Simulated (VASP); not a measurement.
# Optical absorption of NaCl with and without excitons

NaCl, cubic, space group Fm3̄m (No. 225), a = 5.620 Å. VASP solved the Bethe–Salpeter equation on G₀W₀ levels that start from PBE, with 3 filled and 4 empty bands. The dashed curve leaves the interaction of electron and hole out. All lines were widened by a Gaussian of 0.61 eV.

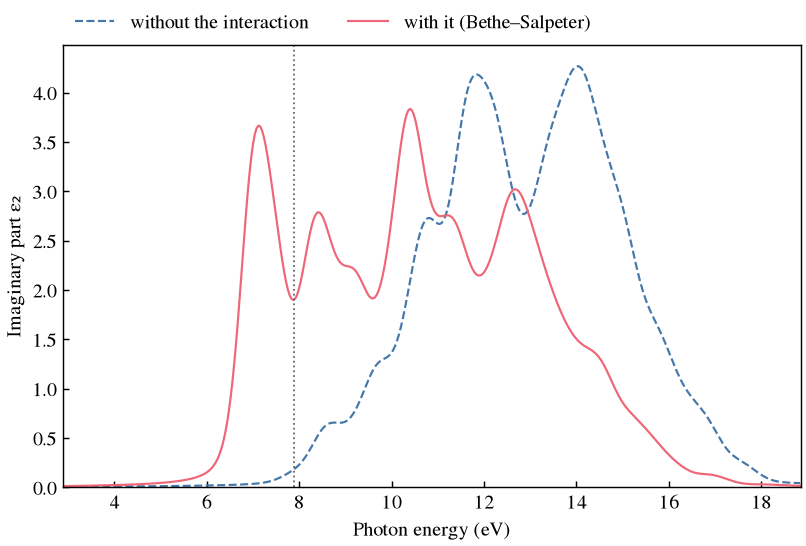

The dotted line marks the smallest vertical gap on the mesh, 7.89 eV. The run's lowest bright exciton lies at 7.03 eV, 0.86 eV below that gap: an electron and a hole bound to each other. The interaction adds strength to the first part of the spectrum.

On a mesh of 8 × 8 × 8 k-points a binding energy isn't settled, but the trend is clear. Only the bands nearest the gap take part, so both curves lack strength, most of all at high energy.

Unless a measurement is named, the values are calculated.

Wall times in the study that this comes from, which may hold more runs than are used here (VASP, PBE, NaCl, 2 atoms, k-mesh 8×8×8, cutoff 400 eV), all on 8 MPI ranks of Intel Xeon Platinum 8259CL at 2.50GHz (Skylake/Cascade Lake), shared host:

| run | bands | screening cutoff | runs | wall time |
| --- | --- | --- | --- | --- |
| SCF and bands | – | – | 1 | 12 s |
| empty bands | – | – | 1 | 13 s |
| ALGO = BSE | 104 | 100 eV | 2 | 63 s to 2.6 min each |

Each time is that of one step. Some steps read the files of earlier runs, which need not all be listed here.
